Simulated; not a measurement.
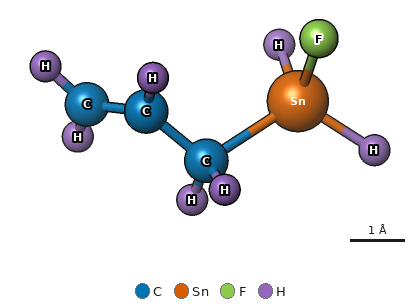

The structure as given in the input (ball-and-stick view, seen on its broad side). Sticks mark near contacts. Bond lengths as drawn: C–C 1.33 to 1.48 Å, C–H 1.08 to 1.09 Å, C–Sn 2.15 Å, F–Sn 1.93 Å and H–Sn 1.70 to 1.71 Å.

**Single-point calculation of C3H7FSn (charge −3)**

C3H7FSn, charge −3, multiplicity 2, computed with UKS BHLYP/def2-mTZVPP.

Some settings of this run were made unusual or wrong on purpose. The geometry comes from this level: PBE0-D4/def2-TZVP.

### The input
```yaml
crystal:
  periodic: [false, false, false]
  atoms:
    - {symbol: C, position_ang: [-1.413363, -1.547368, 0.367198]}
    - {symbol: C, position_ang: [-0.448320, -0.732141, 0.777695]}
    - {symbol: C, position_ang: [0.793280, -0.430586, 0.025321]}
    - {symbol: Sn, position_ang: [0.718973, 1.567942, -0.762539]}
    - {symbol: F, position_ang: [0.539941, 2.655710, 0.824202]}
    - {symbol: H, position_ang: [-1.342382, -2.086526, -0.572735]}
    - {symbol: H, position_ang: [-2.306431, -1.705346, 0.959217]}
    - {symbol: H, position_ang: [-0.566597, -0.211383, 1.725520]}
    - {symbol: H, position_ang: [1.678517, -0.459800, 0.665284]}
    - {symbol: H, position_ang: [0.944847, -1.117570, -0.810591]}
    - {symbol: H, position_ang: [-0.684741, 1.894611, -1.673036]}
    - {symbol: H, position_ang: [2.163176, 2.117355, -1.491338]}
basis:
  gaussian: {orbitals: def2-mTZVPP}
total_charge: -3
magnetization: {spin_polarized: true, initial_magnetization: 1}
hamiltonian: {xc: {name: BHLYP}}
```

Run as:
```bash
dft run in.yaml --threads 4 --pin off --events-out ev --progress --plain --max-ram 10444MiB
```

### Output
```
Functional definition: BHLYP
  name "BHLYP"
  cite "Becke, J. Chem. Phys. 98, 1372 (1993) doi:10.1063/1.464304"
  cite "Becke, Phys. Rev. A 38, 3098 (1988) doi:10.1103/PhysRevA.38.3098"
  cite "Lee, Yang & Parr, Phys. Rev. B 37, 785 (1988) doi:10.1103/PhysRevB.37.785"
  parameter a = 0.5
  exchange = (1 - a)*b88_x + a*exact_x
  correlation = lyp_c
1758 factors; their error is unknown
mean field evaluation 1: about -11743.3474 eV, gradient 4.5e1 eV
mean field evaluation 2: about -11729.9319 eV, gradient 6.8e1 eV
mean field evaluation 4: about -11753.1747 eV, gradient 9.7e0 eV
mean field evaluation 8: about -11753.9108 eV, gradient 2.5e-1 eV
mean field evaluation 16: about -11754.1347 eV, gradient 6.9e-2 eV
mean field evaluation 32: about -11752.0916 eV, gradient 1.3e1 eV
mean field evaluation 64: about -11754.2952 eV, gradient 5.0e-1 eV
mean field evaluation 96: about -11754.2104 eV, gradient 6.2e-4 eV
mean field -11754.31970399 eV, -431.9632817576 hartree, gradient 1.4e-5 eV, S^2 1.307200; 10 other end points of the search recorded, 0 dependent functions left out
reference -11754.31989781 eV, -431.9632888803 hartree; 30, 29 occupied and 122, 123 virtual orbitals, 1758 factors
Total energy: -11754.31989781 eV, -431.9632888803 hartree
```

### What the run reported

- outcome: converged
- total energy: −11754.3199 eV
- ⟨S²⟩: 1.307
- SCF solution under orbital rotations: stable
- hardware: 4 threads of Arm Neoverse V2, 23 GiB of memory available, shared host
- wall time: 27 s (CPU time 1.7 min)
- peak memory: 0.85 GiB

This input holds a deliberate fault: charge. The program still converged, but the numbers can't be taken as results for the intended system. ⟨S²⟩ is 1.31 against 0.75 for a pure state: the solution is spin-contaminated.
